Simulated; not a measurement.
**Single-point calculation, with input and output: SiH2Cl2**

System: SiH2Cl2.
Method: RKS CAM-B3LYP-D4/def2-TZVPP.

The geometry comes from this level: PBE0-D4/def2-TZVP.

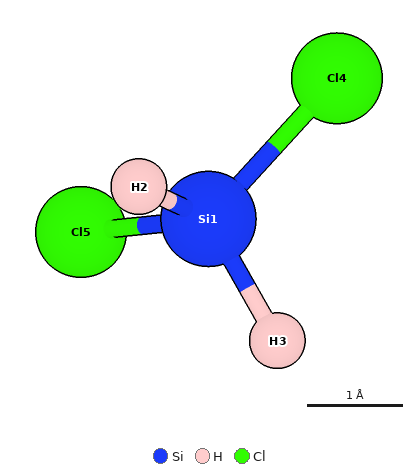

Figure 1. The structure as given in the input (ball-and-stick view, seen at a tilt; atoms are numbered from 1 in the order of the input).

Input
```yaml
crystal:
  periodic: [false, false, false]
  atoms:
    - {symbol: Si, position_ang: [-1.091403, 0.429021, -0.708669]}
    - {symbol: H, position_ang: [-1.005621, 1.298208, -1.897767]}
    - {symbol: H, position_ang: [-2.480866, 0.076650, -0.359350]}
    - {symbol: Cl, position_ang: [-0.256094, 1.411545, 0.872487]}
    - {symbol: Cl, position_ang: [-0.064226, -1.292097, -1.090307]}
basis:
  gaussian: {orbitals: def2-TZVPP}
hamiltonian: {xc: {name: CAM-B3LYP}, dispersion: d4}
```

Run as:
```bash
dft run in.yaml --threads 2 --pin off --events-out ev --progress --plain --max-ram 4352MiB
```

Log
```
Functional definition: CAM-B3LYP
  name "CAM-B3LYP"
  cite "Yanai, Tew & Handy, Chem. Phys. Lett. 393, 51 (2004) doi:10.1016/j.cplett.2004.06.011"
  cite "Iikura, Tsuneda, Yanai & Hirao, J. Chem. Phys. 115, 3540 (2001) doi:10.1063/1.1383587"
  cite "Becke, Phys. Rev. A 38, 3098 (1988) doi:10.1103/PhysRevA.38.3098"
  cite "Lee, Yang & Parr, Phys. Rev. B 37, 785 (1988) doi:10.1103/PhysRevB.37.785"
  cite "Vosko, Wilk & Nusair, Can. J. Phys. 58, 1200 (1980) doi:10.1139/p80-159"
  parameter alpha = 0.19
  parameter beta = 0.46
  parameter omega = 0.33/bohr
  parameter ac = 0.81
  # Exact exchange under (alpha + beta erf(omega r))/r, Becke's under what is left of 1/r.
  exchange = (1 - alpha - beta)*b88_x + beta*b88_x_sr(omega) + alpha*exact_x + beta*exact_x_lr(omega)
  correlation = (1 - ac)*vwn5_c + ac*lyp_c
1035 factors; their error is unknown
194 factors; integrals over basis functions are off by at most 1.7e-5 eV
mean field evaluation 1: about -32959.6595 eV, gradient 1.4e1 eV
mean field evaluation 2: about -32959.8732 eV, gradient 1.1e1 eV
mean field evaluation 4: about -32960.0989 eV, gradient 5.3e-1 eV
mean field evaluation 8: about -32960.1514 eV, gradient 8.3e-3 eV
mean field -32960.15142075 eV, -1211.2632235194 hartree, gradient 6.5e-5 eV, S^2 0.000000; 0 other end points of the search recorded, 0 dependent functions left out
reference -32960.15154158 eV, -1211.2632279598 hartree; 25, 25 occupied and 129, 129 virtual orbitals, 1035 factors
Total energy: -32960.25791012 eV, -1211.2671369316 hartree
```

Results in brief

- outcome: converged
- total energy: −32960.2579 eV
- mean-field energy: −32960.1515 eV
- dispersion energy: −0.1064 eV
- SCF solution under orbital rotations: stable
- hardware: 2 threads of Arm Neoverse V2, 23 GiB of memory available, shared host
- wall time: 1.9 s (CPU time 3.5 s)
- peak memory: 0.42 GiB
